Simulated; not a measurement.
**Single-point calculation, with input and output: MoHO4 (charge −1)**

The run: single-point calculation of MoHO4, charge −1. Method and program: RKS PBE0-D4/def2-SVP.

The geometry comes from this level: PBE0-D4/def2-SVPD.

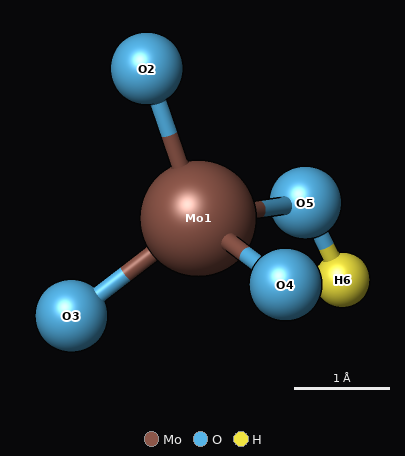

**Figure 1.** The structure as given in the input (ball-and-stick view, seen at a tilt; atoms are numbered from 1 in the order of the input). Sticks mark near contacts. Bond lengths as drawn: H–O 0.96 Å and Mo–O 1.72 to 1.94 Å.

## Input file
```yaml
crystal:
  periodic: [false, false, false]
  atoms:
    - {symbol: Mo, position_ang: [0.186378, 0.320805, 0.283080]}
    - {symbol: O, position_ang: [0.146573, 0.287830, 2.002324]}
    - {symbol: O, position_ang: [1.809813, 0.312056, -0.290776]}
    - {symbol: O, position_ang: [-0.623119, 1.715042, -0.321882]}
    - {symbol: O, position_ang: [-0.725470, -1.271045, -0.359783]}
    - {symbol: H, position_ang: [-0.794175, -1.364677, -1.312952]}
basis:
  gaussian: {orbitals: def2-SVP, initial_orbitals: start.molden}
total_charge: -1
hamiltonian: {xc: pbe0, dispersion: d4}
output: {orbitals: {seedname: orbitals}}
```

Launch command:
```bash
dft run in.yaml --threads 4 --pin off --events-out ev --progress --plain --max-ram 3916MiB
```

## The program's output
```
Functional definition: PBE0
  name "PBE0"
  cite "Adamo & Barone, J. Chem. Phys. 110, 6158 (1999) doi:10.1063/1.478522"
  cite "Perdew, Burke & Ernzerhof, Phys. Rev. Lett. 77, 3865 (1996) doi:10.1103/PhysRevLett.77.3865"
  parent pbe
  parameter a = 0.25
  parameter kappa = 0.804
  parameter beta = 0.06672455060314922
  exchange = (1 - a)*pbe_x(kappa = kappa, mu = beta*pi^2/3) + a*exact_x
  correlation = pbe_c(beta = beta)
972 factors; their error is unknown
mean field evaluation 1: about -10050.7198 eV, gradient 8.4e0 eV
mean field evaluation 2: about -10050.8589 eV, gradient 1.2e-1 eV
mean field evaluation 4: about -10050.9060 eV, gradient 1.6e-4 eV
mean field evaluation 8: about -10037.3832 eV, gradient 8.4e1 eV
mean field evaluation 16: about -10050.8575 eV, gradient 1.1e-1 eV
mean field -10050.90601403 eV, -369.3639832667 hartree, gradient 6.3e-6 eV, S^2 0.000000; 1 other end points of the search recorded, 0 dependent functions left out
reference -10050.90606245 eV, -369.3639850461 hartree; 24, 24 occupied and 68, 68 virtual orbitals, 972 factors
Total energy: -10051.05068859 eV, -369.3692999587 hartree
```

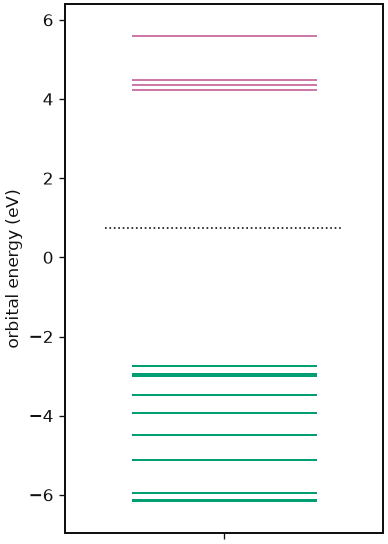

**Figure 2.** Orbital energies near the frontier; the dotted line parts filled from empty levels, and levels within 0.02 eV of each other stand side by side. Highest filled −2.75 eV, lowest empty 4.24 eV, 6.99 eV apart.

## Key numbers

| quantity | value |
| --- | --- |
| outcome | converged |
| total energy | −10051.0507 eV |
| mean-field energy | −10050.9061 eV |
| dispersion energy | −0.1446 eV |
| SCF solution under orbital rotations | stable |
| HOMO | −2.75 eV |
| LUMO | 4.24 eV |
| hardware | 4 threads of Arm Neoverse V2, 23 GiB of memory available, shared host |
| wall time | 1.3 s (CPU time 4.7 s) |
| peak memory | 0.17 GiB |
